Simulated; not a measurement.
**Single-point calculation, with input and output: NiSi₂**

NiSi₂ (Fm-3m, 3 atoms in the cell), computed with DFT, r2SCAN, plane waves, PAW, no spin polarisation.

The structure derives from an entry of the Crystallography Open Database. Some settings of this run were made unusual or wrong on purpose. Figures and captions count atoms from 1; the log counts them from 0 in places.

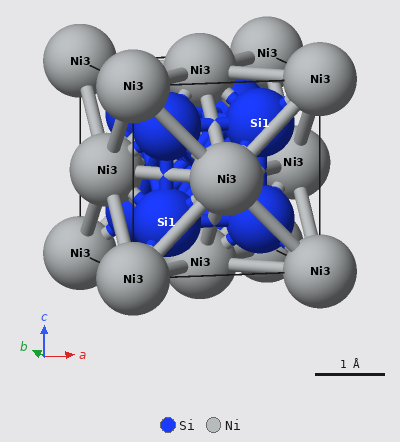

Figure 1. The structure as given in the input (ball-and-stick view of the cell 4 times as large as that of the calculation, set on its symmetry axes, seen slightly off an axis; atoms are numbered from 1 in the order of the input). An atom can appear more than once, as a periodic image.

### Input file
```yaml
crystal:
  lattice:
    - [0.0, 1.4250911, 1.4250911]
    - [1.4250911, 0.0, 1.4250911]
    - [1.4250911, 1.4250911, 0.0]
  atoms:
    - { symbol: Si, position: [0.25, 0.25, 0.25] }
    - { symbol: Si, position: [0.75, 0.75, 0.75] }
    - { symbol: Ni, position: [0.0, 0.0, 0.0] }
basis:
  ecutwfc: 500
kpoints:
  mp_grid: { grid: [14, 14, 14] }
hamiltonian:
  xc: r2scan
scf:
  occupations: { method: gaussian, width: 0.1 }
  max_iter: 80
output:
  forces: true
  eigenvalues: true
  stress: true
```

Launched with:
```bash
dft run input.yaml --threads 1 --pin off --max-ram 2560MiB --backend cpu --events-out ev --progress --plain --runs-dir out
```

### The program's output
```
Engine: dft, aarch64-unknown-linux-gnu
Pseudopotentials: kind: paw
Pseudopotential: Si, paw, valence charge 4, recommended cutoff 500 eV (meta_gga), Si.paw
Pseudopotential: Ni, paw, valence charge 18, recommended cutoff 500 eV (meta_gga), Ni.paw
Functional definition: r2SCAN
  parameter k0 = 0.174
  parameter k1 = 0.065
  parameter a1 = 4.9479
  exchange = r2scan_x(k0 = k0, k1 = k1, a1 = a1)
  correlation = r2scan_c
Crystal: 3 atoms, lattice volume = 5.788 Å³
Basis set: ecut = 500 eV, 169 PW (Γ), exchange–correlation on 60×60×60 points (64 copies of the dense FFT grid, shifted against one another)
Bands: 17, of which v1, the nominal top of the filled ones, is band 13 counted from 1 (12 counted from 0)
Symmetry: 48 space group operations
Space group: Fm-3m (ITA 225), of the structure as read, at distance tolerance 1.8e-5 Å
k-points: 104 of 2744
Non-local potential: Si, projectors of the file, l = 0: 2, l = 1: 2, l = 2: 2
Non-local potential: Ni, projectors of the file, l = 0: 3, l = 1: 2, l = 2: 3, l = 3: 1
PAW form: soft (Blöchl's): semilocal exchange-correlation on the pseudo side does not see the compensation charge
PAW frozen core: Si, regenerated for the run's functional (the file was generated under x = pbe(κ = 0.804, μ = 0.2195149727645171), c = pbe(β = 0.06672455060314922))
PAW frozen core: Ni, regenerated for the run's functional (the file was generated under x = pbe(κ = 0.804, μ = 0.2195149727645171), c = pbe(β = 0.06672455060314922))
PAW one-centre angular grid: Si, 302 points (default); XC on 160 Gauss nodes
PAW one-centre angular grid: Ni, 590 points (default); XC on 160 Gauss nodes
Initial density: superposition of atomic densities (neutral atoms: chi_scale 0, normalization atom), corrected by the library's trained network
Initial wavefunctions: pseudopotential atomic-orbital guess
Functional: x = r2scan, c = r2scan; τ floored in thin density (d = 2e-4 eV/Å³)
SCF iter   1: F=—  HF=-7030.926319 eV  |F-HF|=—  |Δ(HF+E_count)|=         —  Δρ=5.10e0  dr2=6.70e2  dr2_τ=5.42e1  ethr=1.77e-3  ⟨swp⟩=32.7  Hψ=35221  notcnv=0  defer=2
preconditioner: auto → LDOS  [metal: Δε(μ)=0.034 eV  Ē_g=39.504 eV  σ=0.100 eV  W_gap=0.19  n_scr=0 (ndim 8)  ℏωp=75.6 eV  f_vac=0.299  D(μ)=0.56/eV (n_scr^D=8)  β→1.0]
SCF iter   2: F=—  HF=-6847.710346 eV  |F-HF|=—  |Δ(HF+E_count)|=    1.83e2  Δρ=1.30e0  dr2=4.57e1  dr2_τ=4.03e1  ethr=1.77e-3  ⟨swp⟩=19.4  Hψ=19821  notcnv=0  defer=35
preconditioner: auto → none  [metal: Δε(μ)=0.085 eV  Ē_g=29.301 eV  σ=0.100 eV  W_gap=0.43  n_scr=0 (ndim 8)  ℏωp=65.5 eV  f_vac=0.007  D(μ)=0.71/eV (n_scr^D=14)  β→0.5]
SCF iter   3: F=—  HF=-6846.586881 eV  |F-HF|=—  |Δ(HF+E_count)|=    1.12e0  Δρ=1.05e0  dr2=2.45e1  dr2_τ=3.96e0  ethr=1.77e-3  ⟨swp⟩=15.2  Hψ=16867  notcnv=0  defer=40
SCF iter   4: F=—  HF=-6832.762290 eV  |F-HF|=—  |Δ(HF+E_count)|=    1.38e1  Δρ=4.83e-1  dr2=5.43e0  dr2_τ=2.48e-2  ethr=1.77e-3  ⟨swp⟩=12.2  Hψ=10964  notcnv=0  defer=37
SCF iter   5: F=—  HF=-6829.909367 eV  |F-HF|=—  |Δ(HF+E_count)|=    2.85e0  Δρ=9.86e-2  dr2=2.19e-1  dr2_τ=7.10e-4  ethr=1.77e-3  ⟨swp⟩=11.8  Hψ=9863  notcnv=0  defer=36
SCF iter   6: F=—  HF=-6829.811300 eV  |F-HF|=—  |Δ(HF+E_count)|=   9.81e-2  Δρ=1.08e-2  dr2=2.57e-3  dr2_τ=9.18e-6  ethr=8.42e-4  ⟨swp⟩=9.2  Hψ=7047  notcnv=0  defer=19
SCF iter   7: F=—  HF=-6829.813852 eV  |F-HF|=—  |Δ(HF+E_count)|=   2.55e-3  Δρ=2.18e-3  dr2=9.20e-5  dr2_τ=3.41e-5  ethr=9.89e-6  ⟨swp⟩=8.8  Hψ=7731  notcnv=0  defer=10
SCF iter   8: F=—  HF=-6829.813962 eV  |F-HF|=—  |Δ(HF+E_count)|=   1.10e-4  Δρ=6.18e-4  dr2=1.05e-5  dr2_τ=5.83e-7  ethr=3.54e-7  ⟨swp⟩=8.0  Hψ=6877  notcnv=0  defer=8
SCF iter   9: F=-6829.813963 eV  HF=-6829.813963 eV  |F-HF|=2.86e-8  |Δ(HF+E_count)|=   1.24e-6  Δρ=5.97e-5  dr2=3.27e-8  dr2_τ=6.30e-8  ethr=3.85e-10  ⟨swp⟩=53.4  Hψ=53004  notcnv=0
SCF 1 converged in 9 iterations: F = -6829.813963 eV  dr2 = 3.27e-8
  greatest PAW one-centre occupation: 1.868 electrons in one spin orbital (limit 2), on the Ni atom at site 2 (counted from 0), in its partial waves of l = 1
SCF converged after 9 iterations
Free energy (F): -6829.813963 eV
Harris-Foulkes:  -6829.813963 eV  (|F-HF|=2.86e-8)
Internal energy: -6829.811237 eV  (E = F + TS)
E sigma→0 (E₀):  -6829.812600 eV
Entropy (-TS):   -0.002726 eV (-0.909 meV/atom)
Fermi energy:    91.401697 eV
--- Per-component energies (eV) ---
  E_band       = 1121.607496
  E_kinetic    = 662.508940
  E_local      = -1887.521601  (includes V_loc(G=0)·N_el)
  E_nonlocal   = 1122.645159
  E_hartree    = 1151.269483
  E_xc         = -250.541911
  E_vxc        = -309.183536  (∫ρ·V_xc dr)
  E_paw        = -2833.094994  (= ΣΔE_a)
  E_vpaw       = -787.363493  (= ΣTr[D̂ρ^β])
  E_aug_tail   = 0.000245  (compensation charges beyond the density's cutoff)
  E_vtau       = 17.986094  (kinetic-family band-sum trace: ∫τ·v_τ [+ j·A + Jᵃ·Aᵃ] dr)
  E_ewald      = -4794.623622
  E_core_change = -0.452935  (= ΣΔE_core)
  E_smearing   = -0.002726  (= −TS)
  E_closure    = 0.000000  (closes the sum)
  Σ components = -6829.813963   (vs F -6829.813963, Δ=0.00e0)
--- Forces (eV/Å), atoms counted from 1 ---
  atom   1  Si    -0.00000000     0.00000000     0.00000000
  atom   2  Si     0.00000000    -0.00000000     0.00000000
  atom   3  Ni    -0.00000000    -0.00000000    -0.00000000
  max |Σ_I F_I| component: 1.48e-16 eV/Å
--- Stress (GPa, compression-positive) ---
    12634.422971       0.000000       0.000000
        0.000000   12634.422971       0.000000
        0.000000      -0.000000   12634.422971
  P = ⅓ Tr σ = 12634.4230 GPa (126344.230 kbar)
--- Band table (eV; the first three rows and the last of 104) ---
  k-point 0: bands = ["-44.5170", "-2.9328", "-2.9328", "-2.9328", "57.2416", "57.2416", "57.5495", "57.5495", "57.5495", "62.1561", "83.1124", "83.1124", "83.1124", "99.1629", "99.1629", "110.2671", "110.2671"]
  k-point 1: bands = ["-44.4005", "-3.0399", "-2.9202", "-2.9202", "57.1416", "57.1416", "57.6479", "57.6692", "57.6692", "62.1069", "82.7482", "83.6352", "83.6352", "98.8914", "98.8914", "109.7198", "109.7198"]
  k-point 2: bands = ["-44.0766", "-3.3396", "-2.8978", "-2.8978", "56.8069", "56.8069", "57.8130", "58.0789", "58.0789", "62.0974", "81.7449", "85.1081", "85.1081", "97.9801", "97.9801", "108.3768", "108.3768"]
  k-point 103: bands = ["-41.5857", "-4.4849", "-3.7851", "-2.5649", "49.5205", "57.3877", "58.8416", "59.5052", "62.4455", "78.4994", "81.6601", "83.1482", "84.1771", "91.9186", "94.2457", "100.7898", "106.1858"]
```

### Outcome

```tsv
quantity	value
outcome	converged
space group (tolerance 0.01 Å)	Fm-3m (225)
electrons treated	26
free energy	−6829.8140 eV
Fermi energy	91.402 eV
gap on the k-point mesh	none (metallic)
pressure	12634.42 GPa
largest force (length of the vector)	under 0.001 eV/Å
hardware	1 thread of Arm Neoverse V1, 24 GiB of memory available, shared host
wall time	8.5 s
peak memory	0.29 GiB
```

The input was spoiled on purpose: a lattice far too small (`crystal.lattice`). The atoms are squeezed together and the pressure is enormous. The program still converged, but the numbers can't be taken as results for the intended system.
